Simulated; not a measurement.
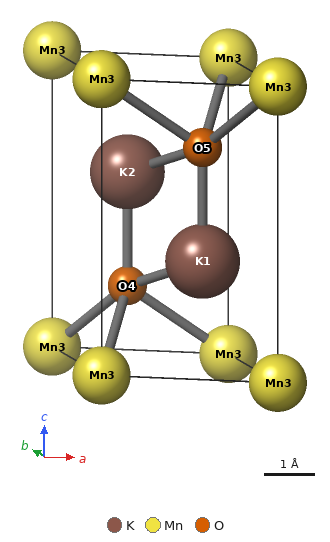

**Figure 1.** The input geometry (ball-and-stick view of the cell of the calculation, seen slightly off an axis; atoms are numbered from 1 in the order of the input). Near neighbours in the crystal (not all of them lie inside the picture): K has 4 O at 2.23 to 2.31 Å; Mn has 6 O at 2.57 Å; O has 4 K at 2.23 to 2.31 Å and 3 Mn at 2.57 Å.

# Run report: K$_{2}$MnO$_{2}$, geometry relaxation (part 1 of 3)

- system: K$_{2}$MnO$_{2}$ (P-3m1, 5 atoms in the cell)
- method: DFT r2SCAN, scalar-relativistic, plane waves, PAW, spin-polarised

The structure derives from an entry of the Crystallography Open Database. It belongs to a series of runs on one base structure; here: Li replaced by K, relaxed. Figures and captions count atoms from 1; the log counts them from 0 in places.

Log
```
Engine: dft, aarch64-unknown-linux-gnu
Pseudopotentials: kind: paw
Pseudopotential: K, paw, valence charge 9, recommended cutoff 500 eV (meta_gga), K.paw
Pseudopotential: Mn, paw, valence charge 15, recommended cutoff 500 eV (meta_gga), Mn.paw
Pseudopotential: O, paw, valence charge 6, recommended cutoff 500 eV (meta_gga), O.paw
Functional definition: r2SCAN
  parameter k0 = 0.174
  parameter k1 = 0.065
  parameter a1 = 4.9479
  exchange = r2scan_x(k0 = k0, k1 = k1, a1 = a1)
  correlation = r2scan_c
Crystal: 5 atoms, lattice volume = 68.853 Å³
Basis set: ecut = 500 eV, 1761 PW (Γ), exchange–correlation on 108×108×180 points (64 copies of the dense FFT grid, shifted against one another)
Bands: 30, of which v1, the nominal top of the filled ones, is band 23 counted from 1 (22 counted from 0)
Symmetry: 12 space group operations
Space group: P-3m1 (ITA 164), of the structure as read, at distance tolerance 4.1e-5 Å
Magnetic group: BNS 164.85 (UNI 1315), of the structure as read, at distance tolerance 4.1e-5 Å
k-points: 24 of 144
Non-local potential: K, projectors of the file, l = 0: 3, l = 1: 2, l = 2: 2
Non-local potential: Mn, projectors of the file, l = 0: 3, l = 1: 2, l = 2: 3, l = 3: 1
Non-local potential: O, projectors of the file, l = 0: 2, l = 1: 2, l = 2: 1
PAW form: soft (Blöchl's): semilocal exchange-correlation on the pseudo side does not see the compensation charge
PAW frozen core: K, regenerated for the run's functional (the file was generated under x = pbe(κ = 0.804, μ = 0.2195149727645171), c = pbe(β = 0.06672455060314922))
PAW frozen core: Mn, regenerated for the run's functional (the file was generated under x = pbe(κ = 0.804, μ = 0.2195149727645171), c = pbe(β = 0.06672455060314922))
PAW frozen core: O, regenerated for the run's functional (the file was generated under x = pbe(κ = 0.804, μ = 0.2195149727645171), c = pbe(β = 0.06672455060314922))
PAW one-centre angular grid: K, 302 points (default); XC on 160 Gauss nodes
PAW one-centre angular grid: Mn, 590 points (default); XC on 160 Gauss nodes
PAW one-centre angular grid: O, 302 points (default); XC on 160 Gauss nodes
Initial density: superposition of atomic densities (chi_scale 0.1, normalization cell, long waves kept (reshape's long-wave potential 0.07 eV rms))
Starting moments: Σ|m| = 4.96 μB on 1 of 5 sites
Initial wavefunctions: pseudopotential atomic-orbital guess
Functional: x = r2scan, c = r2scan; τ floored in thin density (d = 2e-4 eV/Å³)
SCF iter   1: F=—  HF=-8125.182505 eV  |F-HF|=—  |Δ(HF+E_count)|=         —  Δρ=5.70e-2 (↑5.70e-2 ↓4.33e-2)  dr2=7.37e0  dr2_τ=4.76e-2  dr2_m=1.29e-1  M=5.000 μB ∫|m|=5.000 μB  β_m=1.00  ethr=3.10e-3  ⟨swp⟩=6.5  Hψ=6601  notcnv=0
Mixer restart at iter 1: flushing history
preconditioner: auto → Resta (q_TF=auto, 2.542 Å⁻¹)  ε∞=4.6  [insulator: Δε(μ)=1.948 eV  Ē_g=13.458 eV  σ=0.100 eV  W_gap=1.00  n_scr=22 (ndim 8)  ℏωp=25.7 eV  f_vac=0.000  D(μ)=0.00/eV (n_scr^D=0)  ε∞_Penn≈4.6]
spin=Collinear: Resta preconditioning applied to the charge; magnetization (m = ρ↑ − ρ↓) channel mixes plain (no charge-response kernel on spin).
SCF iter   2: F=—  HF=-8123.936585 eV  |F-HF|=—  |Δ(HF+E_count)|=    1.25e0  Δρ=2.78e-2 (↑2.38e-2 ↓2.78e-2)  dr2=2.95e0  dr2_τ=2.86e-2  dr2_m=5.76e-3  M=5.000 μB ∫|m|=5.001 μB  β_m=1.00  ethr=3.10e-3  ⟨swp⟩=2.6  Hψ=2916  notcnv=0  defer=103  κ⁻¹=1.0e0(r=1)
SCF iter   3: F=—  HF=-8123.585839 eV  |F-HF|=—  |Δ(HF+E_count)|=   3.51e-1  Δρ=1.16e-2 (↑1.06e-2 ↓1.16e-2)  dr2=7.94e-1  dr2_τ=5.02e-3  dr2_m=1.40e-3  M=5.000 μB ∫|m|=5.009 μB  β_m=1.00  ethr=3.10e-3  ⟨swp⟩=2.5  Hψ=2428  notcnv=0  defer=103  κ⁻¹=1.1e-1(r=2)
SCF iter   4: F=—  HF=-8123.523786 eV  |F-HF|=—  |Δ(HF+E_count)|=   6.21e-2  Δρ=5.56e-3 (↑5.01e-3 ↓5.56e-3)  dr2=7.46e-2  dr2_τ=1.16e-3  dr2_m=5.78e-4  M=5.000 μB ∫|m|=5.015 μB  β_m=1.00  ethr=1.77e-3  ⟨swp⟩=2.6  Hψ=2437  notcnv=0  defer=103  κ⁻¹=1.6e-2(r=3)
SCF iter   5: F=—  HF=-8123.530111 eV  |F-HF|=—  |Δ(HF+E_count)|=         —  Δρ=3.43e-3 (↑3.28e-3 ↓3.43e-3)  dr2=1.99e-2  dr2_τ=3.93e-4  dr2_m=5.39e-5  M=5.000 μB ∫|m|=5.014 μB  β_m=1.00  ethr=1.66e-4  ⟨swp⟩=2.5  Hψ=2240  notcnv=0  defer=103
Mixer restart at iter 5: flushing history
SCF iter   6: F=—  HF=-8123.532201 eV  |F-HF|=—  |Δ(HF+E_count)|=   2.09e-3  Δρ=2.47e-3 (↑2.42e-3 ↓2.47e-3)  dr2=1.14e-2  dr2_τ=2.05e-4  dr2_m=1.19e-5  M=5.000 μB ∫|m|=5.014 μB  β_m=1.00  ethr=4.42e-5  ⟨swp⟩=1.0  Hψ=1528  notcnv=0  defer=103  κ⁻¹=1.0e0(r=1)
SCF iter   7: F=—  HF=-8123.536043 eV  |F-HF|=—  |Δ(HF+E_count)|=   3.84e-3  Δρ=6.93e-4 (↑6.57e-4 ↓6.93e-4)  dr2=1.36e-3  dr2_τ=1.53e-5  dr2_m=8.68e-6  M=5.000 μB ∫|m|=5.015 μB  β_m=1.00  ethr=2.54e-5  ⟨swp⟩=2.5  Hψ=2489  notcnv=0  defer=103  κ⁻¹=1.1e-2(r=2)
SCF iter   8: F=—  HF=-8123.536584 eV  |F-HF|=—  |Δ(HF+E_count)|=   5.41e-4  Δρ=2.94e-4 (↑2.92e-4 ↓2.94e-4)  dr2=1.95e-4  dr2_τ=2.51e-6  dr2_m=7.88e-7  M=5.000 μB ∫|m|=5.014 μB  β_m=1.00  ethr=3.03e-6  ⟨swp⟩=2.2  Hψ=1930  notcnv=0  defer=103  κ⁻¹=1.2e-3(r=3)
SCF iter   9: F=—  HF=-8123.536641 eV  |F-HF|=—  |Δ(HF+E_count)|=   5.76e-5  Δρ=1.38e-4 (↑1.35e-4 ↓1.38e-4)  dr2=4.19e-5  dr2_τ=7.77e-7  dr2_m=2.52e-7  M=5.000 μB ∫|m|=5.014 μB  β_m=1.00  ethr=4.34e-7  ⟨swp⟩=2.3  Hψ=2160  notcnv=0  defer=103  κ⁻¹=6.8e-4(r=4)
SCF iter  10: F=—  HF=-8123.536658 eV  |F-HF|=—  |Δ(HF+E_count)|=   1.66e-5  Δρ=5.22e-5 (↑5.09e-5 ↓5.22e-5)  dr2=9.45e-6  dr2_τ=1.04e-7  dr2_m=1.28e-8  M=5.000 μB ∫|m|=5.014 μB  β_m=1.00  ethr=9.32e-8  ⟨swp⟩=2.5  Hψ=2366  notcnv=0  defer=103  κ⁻¹=1.9e-4(r=5)
SCF iter  11: F=—  HF=-8123.536660 eV  |F-HF|=—  |Δ(HF+E_count)|=   2.34e-6  Δρ=2.44e-5 (↑2.22e-5 ↓2.44e-5)  dr2=2.21e-6  dr2_τ=1.89e-8  dr2_m=2.14e-8  M=5.000 μB ∫|m|=5.014 μB  β_m=1.00  ethr=2.10e-8  ⟨swp⟩=2.5  Hψ=2368  notcnv=0  defer=103  κ⁻¹=7.5e-5(r=6)
SCF iter  12: F=—  HF=-8123.536661 eV  |F-HF|=—  |Δ(HF+E_count)|=   7.59e-7  Δρ=1.16e-5 (↑1.16e-5 ↓1.12e-5)  dr2=1.96e-7  dr2_τ=5.91e-9  dr2_m=3.63e-9  M=5.000 μB ∫|m|=5.014 μB  β_m=1.00  ethr=4.91e-9  ⟨swp⟩=2.2  Hψ=2115  notcnv=0  defer=103  κ⁻¹=6.9e-6(r=7)
SCF iter  13: F=-8123.536661 eV  HF=-8123.536661 eV  |F-HF|=2.95e-8  |Δ(HF+E_count)|=   6.11e-8  Δρ=7.11e-6 (↑7.11e-6 ↓7.05e-6)  dr2=8.91e-8  dr2_τ=1.63e-9  dr2_m=7.96e-10  M=5.000 μB ∫|m|=5.014 μB  ethr=2.22e-10  ⟨swp⟩=9.1  Hψ=6989  notcnv=0
SCF 1 converged in 13 iterations: F = -8123.536661 eV  dr2 = 8.91e-8
  greatest PAW one-centre occupation: 1.006 electrons in one spin orbital (limit 2), on the Mn atom at site 2 (counted from 0), in its partial waves of l = 1
relax step   1: F+E_penalty+E_count = -8123.53666129 eV  Δ(F+E_penalty+E_count) = +0.000e0 eV  max|allowed force component| = 5.373e0 eV/Å  Δτ_max = 0.0000 Å  P = +23.599 GPa  Ω = 68.853 Å³  (13 SCF iters, dr2 threshold 1.00e-7 eV, accepted)
Crystal: 5 atoms, lattice volume = 72.646 Å³
Basis set: ecut = 500 eV, 1811 PW (Γ), exchange–correlation on 108×108×180 points (64 copies of the dense FFT grid, shifted against one another)
Initial density: handed on by an earlier stage of this run
Starting moments: Σ|m| = 4.96 μB on 1 of 5 sites; this step starts from the density that it was given
Initial wavefunctions: those handed on with the density
iter 1 solved again at ethr=2.63e-4 eV; its pass at ethr=3.10e-3 eV (dr2=1.18e-1 eV) is discarded
SCF iter   1: F=—  HF=-8124.995080 eV  |F-HF|=—  |Δ(HF+E_count)|=         —  Δρ=1.18e-2 (↑8.16e-3 ↓1.18e-2)  dr2=1.20e-1  dr2_τ=7.67e-1  dr2_m=4.22e-3  M=5.000 μB ∫|m|=5.009 μB  β_m=1.00  ethr=2.63e-4  ⟨swp⟩=1.0  Hψ=7325  notcnv=0
preconditioner: auto → Resta (q_TF=auto, 2.519 Å⁻¹)  ε∞=4.5  [insulator: Δε(μ)=2.110 eV  Ē_g=13.294 eV  σ=0.100 eV  W_gap=1.00  n_scr=22 (ndim 8)  ℏωp=25.0 eV  f_vac=0.043  D(μ)=0.00/eV (n_scr^D=0)  ε∞_Penn≈4.5]
spin=Collinear: Resta preconditioning applied to the charge; magnetization (m = ρ↑ − ρ↓) channel mixes plain (no charge-response kernel on spin).
SCF iter   2: F=—  HF=-8125.444762 eV  |F-HF|=—  |Δ(HF+E_count)|=   4.50e-1  Δρ=6.28e-3 (↑5.51e-3 ↓6.28e-3)  dr2=4.30e-2  dr2_τ=1.47e-3  dr2_m=2.35e-4  M=5.000 μB ∫|m|=5.009 μB  β_m=1.00  ethr=2.63e-4  ⟨swp⟩=2.0  Hψ=2592  notcnv=0  κ⁻¹=1.0e0(r=1)
SCF iter   3: F=—  HF=-8125.442779 eV  |F-HF|=—  |Δ(HF+E_count)|=   1.98e-3  Δρ=3.79e-3 (↑3.74e-3 ↓3.79e-3)  dr2=1.81e-2  dr2_τ=4.24e-4  dr2_m=5.02e-6  M=5.000 μB ∫|m|=5.009 μB  β_m=1.00  ethr=9.55e-5  ⟨swp⟩=1.1  Hψ=1604  notcnv=0  κ⁻¹=7.8e-3(r=2)
SCF iter   4: F=—  HF=-8125.442937 eV  |F-HF|=—  |Δ(HF+E_count)|=   1.58e-4  Δρ=8.52e-4 (↑8.52e-4 ↓8.48e-4)  dr2=1.74e-3  dr2_τ=2.76e-5  dr2_m=1.82e-5  M=5.000 μB ∫|m|=5.009 μB  β_m=1.00  ethr=4.01e-5  ⟨swp⟩=2.0  Hψ=2369  notcnv=0  defer=52  κ⁻¹=3.5e-4(r=3)
SCF iter   5: F=—  HF=-8125.443158 eV  |F-HF|=—  |Δ(HF+E_count)|=   2.21e-4  Δρ=4.87e-4 (↑4.84e-4 ↓4.87e-4)  dr2=7.04e-4  dr2_τ=8.37e-6  dr2_m=1.22e-6  M=5.000 μB ∫|m|=5.009 μB  β_m=1.00  ethr=3.86e-6  ⟨swp⟩=1.1  Hψ=1444  notcnv=0  defer=54  κ⁻¹=1.6e-4(r=4)
SCF iter   6: F=—  HF=-8125.443161 eV  |F-HF|=—  |Δ(HF+E_count)|=   2.38e-6  Δρ=1.70e-4 (↑1.70e-4 ↓1.49e-4)  dr2=5.46e-5  dr2_τ=1.34e-6  dr2_m=1.89e-6  M=5.000 μB ∫|m|=5.009 μB  β_m=1.00  ethr=1.56e-6  ⟨swp⟩=2.1  Hψ=1932  notcnv=0  defer=54  κ⁻¹=2.3e-5(r=5)
SCF iter   7: F=—  HF=-8125.443171 eV  |F-HF|=—  |Δ(HF+E_count)|=   1.02e-5  Δρ=9.47e-5 (↑7.67e-5 ↓9.47e-5)  dr2=8.31e-6  dr2_τ=3.70e-7  dr2_m=3.29e-7  M=5.000 μB ∫|m|=5.009 μB  β_m=1.00  ethr=1.21e-7  ⟨swp⟩=2.0  Hψ=2280  notcnv=0  defer=54  κ⁻¹=4.7e-6(r=6)
SCF iter   8: F=—  HF=-8125.443186 eV  |F-HF|=—  |Δ(HF+E_count)|=   1.48e-5  Δρ=3.84e-5 (↑3.83e-5 ↓3.84e-5)  dr2=1.61e-6  dr2_τ=6.87e-8  dr2_m=1.43e-8  M=5.000 μB ∫|m|=5.009 μB  β_m=1.00  ethr=1.85e-8  ⟨swp⟩=2.0  Hψ=2497  notcnv=0  defer=54  κ⁻¹=4.7e-7(r=7)
SCF iter   9: F=—  HF=-8125.443190 eV  |F-HF|=—  |Δ(HF+E_count)|=   4.53e-6  Δρ=1.69e-5 (↑1.54e-5 ↓1.69e-5)  dr2=4.84e-7  dr2_τ=1.35e-8  dr2_m=7.23e-9  M=5.000 μB ∫|m|=5.009 μB  β_m=1.00  ethr=3.59e-9  ⟨swp⟩=2.2  Hψ=2218  notcnv=0  defer=54  κ⁻¹=1.6e-7(r=8)
SCF iter  10: F=-8125.443191 eV  HF=-8125.443191 eV  |F-HF|=8.19e-8  |Δ(HF+E_count)|=   1.12e-6  Δρ=1.23e-5 (↑8.65e-6 ↓1.23e-5)  dr2=3.76e-7  dr2_τ=2.39e-9  dr2_m=1.03e-8  M=5.000 μB ∫|m|=5.009 μB  ethr=1.08e-9  ⟨swp⟩=4.7  Hψ=5179  notcnv=0
SCF 2 converged in 10 iterations: F = -8125.443191 eV  dr2 = 3.76e-7
relax step   2: F+E_penalty+E_count = -8125.44319119 eV  Δ(F+E_penalty+E_count) = -1.907e0 eV  max|allowed force component| = 2.583e0 eV/Å  Δτ_max = 0.1949 Å  P = +9.494 GPa  Ω = 72.646 Å³  energy of the carried Pulay correction = -2.395e-3 eV  (10 SCF iters, dr2 threshold 5.00e-7 eV, accepted)
[... from here on the SCF iterations and repeated set-up lines of each step are left out, up to the last step ...]
SCF 3 converged in 11 iterations: F = -8126.221613 eV  dr2 = 1.24e-7
relax step   3: F+E_penalty+E_count = -8126.22161276 eV  Δ(F+E_penalty+E_count) = -7.784e-1 eV  max|allowed force component| = 1.085e0 eV/Å  Δτ_max = 0.1921 Å  P = +1.923 GPa  Ω = 75.705 Å³  energy of the carried Pulay correction = -4.236e-3 eV  (11 SCF iters, dr2 threshold 5.00e-7 eV, accepted)
SCF 4 converged in 10 iterations: F = -8126.464665 eV  dr2 = 1.94e-7
relax step   4: F+E_penalty+E_count = -8126.46466462 eV  Δ(F+E_penalty+E_count) = -2.431e-1 eV  max|allowed force component| = 8.274e-1 eV/Å  Δτ_max = 0.0824 Å  P = +1.090 GPa  Ω = 76.340 Å³  energy of the carried Pulay correction = -4.609e-3 eV  (10 SCF iters, dr2 threshold 5.00e-7 eV, accepted)
SCF 5 converged in 10 iterations: F = -8126.650628 eV  dr2 = 1.53e-7
relax step   5: F+E_penalty+E_count = -8126.65062842 eV  Δ(F+E_penalty+E_count) = -1.860e-1 eV  max|allowed force component| = 1.436e-1 eV/Å  Δτ_max = 0.0983 Å  P = +1.474 GPa  Ω = 77.626 Å³  energy of the carried Pulay correction = -5.353e-3 eV  (10 SCF iters, dr2 threshold 5.00e-7 eV, accepted)
SCF 6 converged in 10 iterations: F = -8126.726570 eV  dr2 = 1.40e-7
relax step   6: F+E_penalty+E_count = -8126.72657042 eV  Δ(F+E_penalty+E_count) = -7.594e-2 eV  max|allowed force component| = 1.301e-1 eV/Å  Δτ_max = 0.0331 Å  P = +0.519 GPa  Ω = 79.253 Å³  energy of the carried Pulay correction = -6.276e-3 eV  (10 SCF iters, dr2 threshold 5.00e-7 eV, accepted)
SCF 7 converged in 10 iterations: F = -8126.769041 eV  dr2 = 1.20e-7
relax step   7: F+E_penalty+E_count = -8126.76904052 eV  Δ(F+E_penalty+E_count) = -4.247e-2 eV  max|allowed force component| = 1.454e-1 eV/Å  Δτ_max = 0.0562 Å  P = +0.065 GPa  Ω = 81.112 Å³  energy of the carried Pulay correction = -7.307e-3 eV  (10 SCF iters, dr2 threshold 5.00e-7 eV, accepted)
SCF 8 converged in 12 iterations: F = -8126.792620 eV  dr2 = 4.15e-7
relax step   8: F+E_penalty+E_count = -8126.79261970 eV  Δ(F+E_penalty+E_count) = -2.358e-2 eV  max|allowed force component| = 7.213e-2 eV/Å  Δτ_max = 0.0579 Å  P = +0.441 GPa  Ω = 81.417 Å³  energy of the carried Pulay correction = -7.474e-3 eV  (12 SCF iters, dr2 threshold 5.00e-7 eV, accepted)
SCF 9 converged in 19 iterations: F = -8126.828426 eV  dr2 = 2.01e-7
relax step   9: F+E_penalty+E_count = -8126.82842620 eV  Δ(F+E_penalty+E_count) = -3.581e-2 eV  max|allowed force component| = 2.421e-1 eV/Å  Δτ_max = 0.0622 Å  P = -0.089 GPa  Ω = 83.082 Å³  energy of the carried Pulay correction = -8.372e-3 eV  (19 SCF iters, dr2 threshold 5.00e-7 eV, accepted)
SCF 10 converged in 15 iterations: F = -8126.882514 eV  dr2 = 7.39e-8
relax step  10: F+E_penalty+E_count = -8126.88251415 eV  Δ(F+E_penalty+E_count) = -5.409e-2 eV  max|allowed force component| = 1.388e-1 eV/Å  Δτ_max = 0.0726 Å  P = -0.050 GPa  Ω = 83.330 Å³  energy of the carried Pulay correction = -8.504e-3 eV  (15 SCF iters, dr2 threshold 5.00e-7 eV, accepted)
SCF 11 converged in 15 iterations: F = -8126.885171 eV  dr2 = 4.65e-7
relax step  11: F+E_penalty+E_count = -8126.88517071 eV  Δ(F+E_penalty+E_count) = -2.657e-3 eV  max|allowed force component| = 5.853e-2 eV/Å  Δτ_max = 0.0174 Å  P = +0.239 GPa  Ω = 82.788 Å³  energy of the carried Pulay correction = -8.215e-3 eV  (15 SCF iters, dr2 threshold 5.00e-7 eV, accepted)
SCF 12 converged in 15 iterations: F = -8126.881397 eV  dr2 = 2.85e-7
```

Run time: the r2SCAN cell relaxation behind this (5 atoms in its input) took 4.4 min on 2 threads of Arm Neoverse V2, with a peak memory of 0.66 GiB. The command was `dft run input.yaml --threads 2 --pin off --max-ram 5120MiB --backend cpu --events-out ev --progress --plain --runs-dir out`. The host was shared with other jobs. The program was a development build.
